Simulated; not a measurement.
Run report: RbTh3F13, field-gradient calculation (part 1 of 2)

The run: field-gradient calculation of RbTh3F13 (Pmc2₁, 34 atoms in the cell). Method and program: DFT, PBE, plane-wave PAW, default files, scalar-relativistic, no spin polarisation.

It belongs to a series of runs on one base structure; here: cutoff 350 eV at the relaxed positions. Figures and captions count atoms from 1; the log counts them from 0 in places.

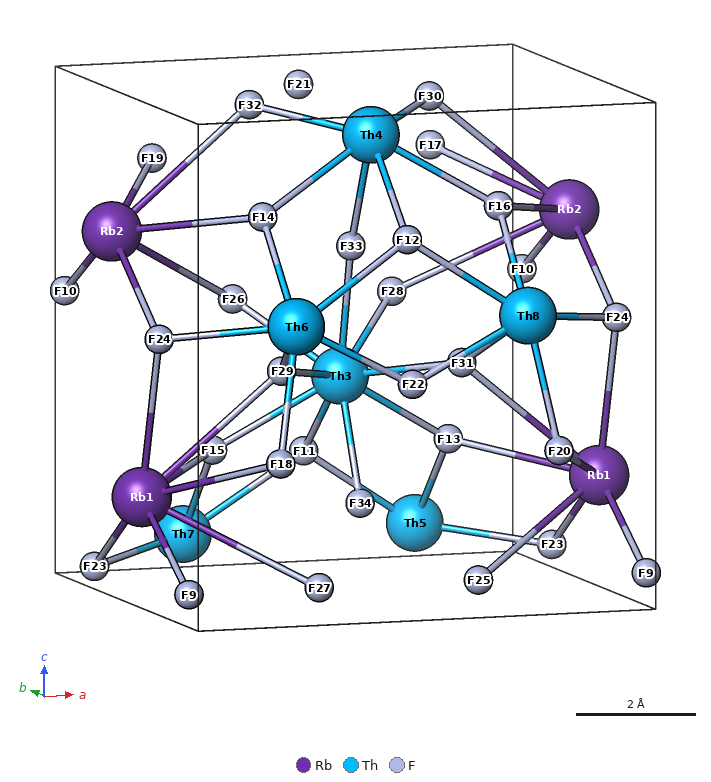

The structure (ball-and-stick view of the cell of the calculation, seen slightly off an axis; atoms are numbered from 1 in the order of the input).

### Input file
```yaml
crystal:
  lattice:
    - [8.1805, 0.0, 0.0]
    - [0.0, 7.4378, 0.0]
    - [0.0, 0.0, 8.6594]
  atoms:
    - { symbol: Rb, position: [0.0, 0.3953868253, 0.2194452744] }
    - { symbol: Rb, position: [0.0, 0.6046131747, 0.7194452744] }
    - { symbol: Th, position: [0.5, 0.6081904216, 0.4128720028] }
    - { symbol: Th, position: [0.5, 0.3918095784, 0.9128720028] }
    - { symbol: Th, position: [0.7533854889, 0.8967633228, 0.0782240836] }
    - { symbol: Th, position: [0.2466145111, 0.1032366772, 0.5782240836] }
    - { symbol: Th, position: [0.2466145111, 0.8967633228, 0.0782240836] }
    - { symbol: Th, position: [0.7533854889, 0.1032366772, 0.5782240836] }
    - { symbol: F, position: [0.0, 0.0642883162, 0.0646986204] }
    - { symbol: F, position: [0.0, 0.9357116838, 0.5646986204] }
    - { symbol: F, position: [0.5, 0.8632348261, 0.2353572055] }
    - { symbol: F, position: [0.5, 0.1367651739, 0.7353572055] }
    - { symbol: F, position: [0.7578442745, 0.6758431255, 0.269579833] }
    - { symbol: F, position: [0.2421557255, 0.3241568745, 0.769579833] }
    - { symbol: F, position: [0.2421557255, 0.6758431255, 0.269579833] }
    - { symbol: F, position: [0.7578442745, 0.3241568745, 0.769579833] }
    - { symbol: F, position: [0.8042861932, 0.9509182374, 0.8159915613] }
    - { symbol: F, position: [0.1957138068, 0.0490817626, 0.3159915613] }
    - { symbol: F, position: [0.1957138068, 0.9509182374, 0.8159915613] }
    - { symbol: F, position: [0.8042861932, 0.0490817626, 0.3159915613] }
    - { symbol: F, position: [0.5, 0.8994380521, 0.9540119456] }
    - { symbol: F, position: [0.5, 0.1005619479, 0.4540119456] }
    - { symbol: F, position: [0.0, 0.7266313879, 0.0445698121] }
    - { symbol: F, position: [0.0, 0.2733686121, 0.5445698121] }
    - { symbol: F, position: [0.6740723477, 0.1966207396, 0.0493256296] }
    - { symbol: F, position: [0.3259276523, 0.8033792604, 0.5493256296] }
    - { symbol: F, position: [0.3259276523, 0.1966207396, 0.0493256296] }
    - { symbol: F, position: [0.6740723477, 0.8033792604, 0.5493256296] }
    - { symbol: F, position: [0.3032135697, 0.3867086511, 0.4555672287] }
    - { symbol: F, position: [0.6967864303, 0.6132913489, 0.9555672287] }
    - { symbol: F, position: [0.6967864303, 0.3867086511, 0.4555672287] }
    - { symbol: F, position: [0.3032135697, 0.6132913489, 0.9555672287] }
    - { symbol: F, position: [0.5, 0.5324559742, 0.6774984671] }
    - { symbol: F, position: [0.5, 0.4675440258, 0.1774984671] }
kpoints:
  mp_grid: { grid: [3, 3, 3] }
scf:
  occupations: { method: fermi_dirac, width: 0.02 }
hamiltonian:
  xc: pbe
  pseudopotentials: { kind: paw }
output:
  forces: true
  stress: true
  populations: true
  efg: { quadrupole_moments_barn: { Rb: 0.1335 }, contact_densities: true }
basis:
  ecutwfc: 350
```

Machine: 1 thread of Arm Neoverse V1, 24 GiB of memory available, shared host.

Command:
```bash
dft run input.yaml --threads 1 --pin off --max-ram 3072MiB --backend cpu --events-out ev --progress --plain --runs-dir out
```

### Log
```
Warning: basis.ecutwfc = 350 eV is below the records' recommended 420 eV, and the density's cutoff is lower with it unless basis.ecutrho_ratio is high enough to keep the records' density cutoff: compare with a run at a higher cutoff
Th: projections on atomic orbitals take those of the free atom [Xe 4f14 5d10] 5f0 6s2 6p6 6d2 7s2, of charge +0.00 (hamiltonian.pseudopotentials.projection_atoms); the dataset's partial waves leave at most 9.8e-5 of an orbital's norm unspanned inside its sphere
Rb, Th: output.efg is read without spin–orbit coupling, which moves field gradients at and beside such atoms by some per cent and up to a factor of two; PAW files take it under magnetization.noncollinear and magnetization.spin_orbit
Engine: dft, aarch64-unknown-linux-gnu
Pseudopotentials: kind: paw
Pseudopotential: Rb, paw, valence charge 9, recommended cutoff 420 eV (normal), Rb.paw
Pseudopotential: Th, paw, valence charge 12, recommended cutoff 420 eV (normal), Th.paw
Pseudopotential: F, paw, valence charge 7, recommended cutoff 420 eV (normal), F.paw
Functional definition: PBE
  parameter kappa = 0.804
  parameter beta = 0.06672455060314922
  exchange = pbe_x(kappa = kappa, mu = beta*pi^2/3)
  correlation = pbe_c(beta = beta)
Crystal: 34 atoms, lattice volume = 526.881 Å³
Basis set: ecut = 350 eV, 7873 PW (Γ), exchange–correlation on 100×96×108 points (8 copies of the dense FFT grid, shifted against one another)
Bands: 170, of which v1, the nominal top of the filled ones, is band 136 counted from 1 (135 counted from 0)
Symmetry: 4 space group operations
Space group: Pmc21 (ITA 26), of the structure as read, at distance tolerance 8.1e-5 Å
k-points: 8 of 27 (time reversal used)
Non-local potential: Rb, projectors of the file, l = 0: 3, l = 1: 2, l = 2: 2
Non-local potential: Th, projectors of the file, l = 0: 3, l = 1: 2, l = 2: 2, l = 3: 3
Non-local potential: F, projectors of the file, l = 0: 2, l = 1: 2, l = 2: 1
PAW form: soft (Blöchl's): semilocal exchange-correlation on the pseudo side does not see the compensation charge
PAW one-centre angular grid: Rb, 110 points (default); XC on 64 Gauss nodes
PAW one-centre angular grid: Th, 590 points (default); XC on 64 Gauss nodes
PAW one-centre angular grid: F, 110 points (default); XC on 64 Gauss nodes
Initial density: superposition of atomic densities (neutral atoms: chi_scale 0, normalization atom), corrected by the library's trained network
Initial wavefunctions: pseudopotential atomic-orbital guess
Functional: x = pbe(κ = 0.804, μ = 0.2195149727645171), c = pbe(β = 0.06672455060314922)
SCF iter   1: F=—  HF=-107015.150177 eV  |F-HF|=—  |Δ(HF+E_count)|=         —  Δρ=8.31e-3  dr2=8.15e-2  ethr=1.77e-3  ⟨swp⟩=4.9  Hψ=5047  notcnv=0
preconditioner: auto → Resta (q_TF=auto, 2.444 Å⁻¹)  ε∞=4.4  [insulator: Δε(μ)=6.562 eV  Ē_g=14.106 eV  σ=0.020 eV  W_gap=1.00  n_scr=132 (ndim 8)  ℏωp=26.1 eV  f_vac=0.122  D(μ)=0.00/eV (n_scr^D=0)  ε∞_Penn≈4.4]
SCF iter   2: F=—  HF=-107015.172826 eV  |F-HF|=—  |Δ(HF+E_count)|=   2.26e-2  Δρ=3.31e-3  dr2=1.76e-2  ethr=3.00e-5  ⟨swp⟩=2.9  Hψ=2886  notcnv=0  defer=88
SCF iter   3: F=—  HF=-107015.183952 eV  |F-HF|=—  |Δ(HF+E_count)|=   1.11e-2  Δρ=1.68e-3  dr2=3.31e-3  ethr=6.48e-6  ⟨swp⟩=2.1  Hψ=1725  notcnv=0  defer=88
SCF iter   4: F=—  HF=-107015.188580 eV  |F-HF|=—  |Δ(HF+E_count)|=   4.63e-3  Δρ=1.14e-4  dr2=1.06e-4  ethr=1.22e-6  ⟨swp⟩=2.0  Hψ=2211  notcnv=0  defer=88
SCF iter   5: F=—  HF=-107015.188606 eV  |F-HF|=—  |Δ(HF+E_count)|=   2.64e-5  Δρ=9.05e-5  dr2=3.56e-5  ethr=3.90e-8  ⟨swp⟩=2.0  Hψ=2328  notcnv=0  defer=88
SCF iter   6: F=—  HF=-107015.187417 eV  |F-HF|=—  |Δ(HF+E_count)|=   1.19e-3  Δρ=3.24e-5  dr2=5.48e-6  ethr=1.31e-8  ⟨swp⟩=2.0  Hψ=2309  notcnv=0  defer=88
SCF iter   7: F=—  HF=-107015.187417 eV  |F-HF|=—  |Δ(HF+E_count)|=   1.01e-7  Δρ=8.08e-6  dr2=4.67e-7  ethr=2.02e-9  ⟨swp⟩=2.0  Hψ=1916  notcnv=0  defer=88
SCF iter   8: F=—  HF=-107015.187417 eV  |F-HF|=—  |Δ(HF+E_count)|=   1.63e-7  Δρ=7.69e-6  dr2=2.00e-7  ethr=3.68e-11  ⟨swp⟩=10.0  Hψ=5512  notcnv=0
SCF iter   9: F=-107015.187417 eV  HF=-107015.187417 eV  |F-HF|=2.81e-9  |Δ(HF+E_count)|=   4.14e-8  Δρ=1.28e-6  dr2=8.90e-9  ethr=3.68e-11  ⟨swp⟩=4.0  Hψ=4138  notcnv=0
SCF 1 converged in 9 iterations: F = -107015.187417 eV  dr2 = 8.90e-9
  greatest PAW one-centre occupation: 0.980 electrons in one spin orbital (limit 2), on the Th atom at site 2 (counted from 0), in its partial waves of l = 0
```

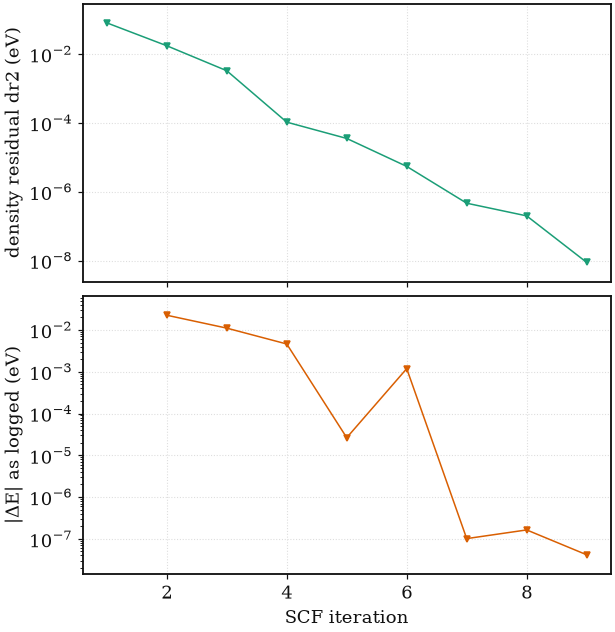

Convergence of the self-consistent field: density residual dr2 and size of the energy change against the SCF iteration. The residual falls at every step.

```
SCF converged after 9 iterations
Free energy (F): -107015.187417 eV
Harris-Foulkes:  -107015.187417 eV  (|F-HF|=2.81e-9)
Internal energy: -107015.187417 eV  (E = F + TS)
E sigma→0 (E₀):  -107015.187417 eV
Fermi energy:    7.293362 eV
--- Per-component energies (eV) ---
  E_band       = -1225.320624
  E_kinetic    = 7169.659625
  E_local      = -20665.524497  (includes V_loc(G=0)·N_el)
  E_nonlocal   = 3152.249582
  E_hartree    = 7600.098145
  E_xc         = -4695.729316
  E_vxc        = -4029.846781  (∫ρ·V_xc dr)
  E_paw        = -82722.268439  (= ΣΔE_a)
  E_vpaw       = -2052.169155  (= ΣTr[D̂ρ^β])
  E_aug_tail   = 0.112864  (compensation charges beyond the density's cutoff)
  E_ewald      = -16853.785381
  E_smearing   = -0.000000  (= −TS)
  E_closure    = 0.000000  (closes the sum)
  Σ components = -107015.187417   (vs F -107015.187417, Δ=0.00e0)
--- Forces (eV/Å), atoms counted from 1 ---
  atom   1  Rb     0.00000000     0.00338480    -0.00558146
  atom   2  Rb     0.00000000    -0.00338480    -0.00558146
  atom   3  Th     0.00000000     0.00530173    -0.00634881
  atom   4  Th     0.00000000    -0.00530173    -0.00634881
  atom   5  Th    -0.00900676     0.01680395     0.00472228
  atom   6  Th     0.00900676    -0.01680395     0.00472228
  atom   7  Th     0.00900676     0.01680395     0.00472228
  atom   8  Th    -0.00900676    -0.01680395     0.00472228
  atom   9  F      0.00000000    -0.00480537    -0.00005492
  atom  10  F      0.00000000     0.00480537    -0.00005492
  atom  11  F      0.00000000    -0.00431384    -0.00211820
  atom  12  F      0.00000000     0.00431384    -0.00211820
  atom  13  F     -0.00637316     0.00413032     0.00385061
  atom  14  F      0.00637316    -0.00413032     0.00385061
  atom  15  F      0.00637316     0.00413032     0.00385061
  atom  16  F     -0.00637316    -0.00413032     0.00385061
  atom  17  F      0.00647568    -0.00470495     0.00319378
  atom  18  F     -0.00647568     0.00470495     0.00319378
  atom  19  F     -0.00647568    -0.00470495     0.00319378
  atom  20  F      0.00647568     0.00470495     0.00319378
  atom  21  F     -0.00000000    -0.00669334     0.00821584
  atom  22  F     -0.00000000     0.00669334     0.00821584
  atom  23  F     -0.00000000     0.01293404    -0.00579863
  atom  24  F      0.00000000    -0.01293404    -0.00579863
  atom  25  F      0.00136685     0.00289507    -0.00087057
  atom  26  F     -0.00136685    -0.00289507    -0.00087057
  atom  27  F     -0.00136685     0.00289507    -0.00087057
  atom  28  F      0.00136685    -0.00289507    -0.00087057
  atom  29  F      0.00200098     0.00539894    -0.01185772
  atom  30  F     -0.00200098    -0.00539894    -0.01185772
  atom  31  F     -0.00200098     0.00539894    -0.01185772
  atom  32  F      0.00200098    -0.00539894    -0.01185772
  atom  33  F      0.00000000     0.00334772     0.01361848
  atom  34  F      0.00000000    -0.00334772     0.01361848
  max |Σ_I F_I| component: 1.82e-5 eV/Å
--- Stress (GPa, compression-positive) ---
        2.166261       0.000000      -0.000000
        0.000000       2.363696       0.000000
       -0.000000       0.000000       2.462321
  P = ⅓ Tr σ = 2.3308 GPa (23.308 kbar)
--- PAW observables at the nuclei: V_zz in 10²¹ V/m², potentials from the cell's mean, atoms counted from 1 ---
  atom   1  Rb V_zz =    -3.936338   η = 0.4358   by run symmetry: allowed   C_q = -12.7066 MHz
            electrostatic potential = -5309.024018 V   contact ρ = 361967.787597 e/Å³
  atom   2  Rb V_zz =    -3.936338   η = 0.4358   by run symmetry: allowed   C_q = -12.7066 MHz
            electrostatic potential = -5309.024018 V   contact ρ = 361967.787597 e/Å³
  atom   3  Th V_zz =   -18.182814   η = 0.3564   by run symmetry: allowed
            electrostatic potential = -20411.401740 V   contact ρ = 31074667.423659 e/Å³
  atom   4  Th V_zz =   -18.182814   η = 0.3564   by run symmetry: allowed
            electrostatic potential = -20411.401740 V   contact ρ = 31074667.423659 e/Å³
  atom   5  Th V_zz =   -13.129317   η = 0.9770   by run symmetry: allowed
            electrostatic potential = -20411.449918 V   contact ρ = 31074668.234462 e/Å³
  atom   6  Th V_zz =   -13.129317   η = 0.9770   by run symmetry: allowed
            electrostatic potential = -20411.449918 V   contact ρ = 31074668.234462 e/Å³
  atom   7  Th V_zz =   -13.129317   η = 0.9770   by run symmetry: allowed
            electrostatic potential = -20411.449918 V   contact ρ = 31074668.234462 e/Å³
  atom   8  Th V_zz =   -13.129317   η = 0.9770   by run symmetry: allowed
            electrostatic potential = -20411.449918 V   contact ρ = 31074668.234462 e/Å³
  atom   9  F  V_zz =    +3.722904   η = 0.9617   by run symmetry: allowed
            electrostatic potential = -739.811889 V   contact ρ = 3127.594758 e/Å³
  atom  10  F  V_zz =    +3.722904   η = 0.9617   by run symmetry: allowed
            electrostatic potential = -739.811889 V   contact ρ = 3127.594758 e/Å³
  atom  11  F  V_zz =    -3.324010   η = 0.1925   by run symmetry: allowed
            electrostatic potential = -739.302530 V   contact ρ = 3127.446704 e/Å³
  atom  12  F  V_zz =    -3.324010   η = 0.1925   by run symmetry: allowed
            electrostatic potential = -739.302530 V   contact ρ = 3127.446704 e/Å³
  atom  13  F  V_zz =    +3.961309   η = 0.8738   by run symmetry: allowed
            electrostatic potential = -740.034866 V   contact ρ = 3127.588304 e/Å³
  atom  14  F  V_zz =    +3.961309   η = 0.8738   by run symmetry: allowed
            electrostatic potential = -740.034866 V   contact ρ = 3127.588304 e/Å³
  atom  15  F  V_zz =    +3.961309   η = 0.8738   by run symmetry: allowed
            electrostatic potential = -740.034866 V   contact ρ = 3127.588304 e/Å³
  atom  16  F  V_zz =    +3.961309   η = 0.8738   by run symmetry: allowed
            electrostatic potential = -740.034866 V   contact ρ = 3127.588304 e/Å³
  atom  17  F  V_zz =    +5.533803   η = 0.2394   by run symmetry: allowed
            electrostatic potential = -739.793869 V   contact ρ = 3127.482956 e/Å³
  atom  18  F  V_zz =    +5.533803   η = 0.2394   by run symmetry: allowed
            electrostatic potential = -739.793869 V   contact ρ = 3127.482956 e/Å³
  atom  19  F  V_zz =    +5.533803   η = 0.2394   by run symmetry: allowed
            electrostatic potential = -739.793869 V   contact ρ = 3127.482956 e/Å³
  atom  20  F  V_zz =    +5.533803   η = 0.2394   by run symmetry: allowed
            electrostatic potential = -739.793869 V   contact ρ = 3127.482956 e/Å³
  atom  21  F  V_zz =    +4.977409   η = 0.2258   by run symmetry: allowed
            electrostatic potential = -739.905710 V   contact ρ = 3127.777436 e/Å³
  atom  22  F  V_zz =    +4.977409   η = 0.2258   by run symmetry: allowed
            electrostatic potential = -739.905710 V   contact ρ = 3127.777436 e/Å³
  atom  23  F  V_zz =    +2.683299   η = 0.5757   by run symmetry: allowed
            electrostatic potential = -739.561840 V   contact ρ = 3127.526407 e/Å³
  atom  24  F  V_zz =    +2.683299   η = 0.5757   by run symmetry: allowed
            electrostatic potential = -739.561840 V   contact ρ = 3127.526407 e/Å³
  atom  25  F  V_zz =    +4.928319   η = 0.4611   by run symmetry: allowed
            electrostatic potential = -739.728855 V   contact ρ = 3127.608477 e/Å³
  atom  26  F  V_zz =    +4.928319   η = 0.4611   by run symmetry: allowed
            electrostatic potential = -739.728855 V   contact ρ = 3127.608477 e/Å³
  atom  27  F  V_zz =    +4.928319   η = 0.4611   by run symmetry: allowed
            electrostatic potential = -739.728855 V   contact ρ = 3127.608477 e/Å³
  atom  28  F  V_zz =    +4.928319   η = 0.4611   by run symmetry: allowed
            electrostatic potential = -739.728855 V   contact ρ = 3127.608477 e/Å³
  atom  29  F  V_zz =    +5.075684   η = 0.3047   by run symmetry: allowed
            electrostatic potential = -739.757010 V   contact ρ = 3127.533347 e/Å³
```

The run behind this (34 atoms in its input) took 2.4 min of wall time on one thread of Arm Neoverse V1. The machine was shared, so the time is rough. The program was a development build.
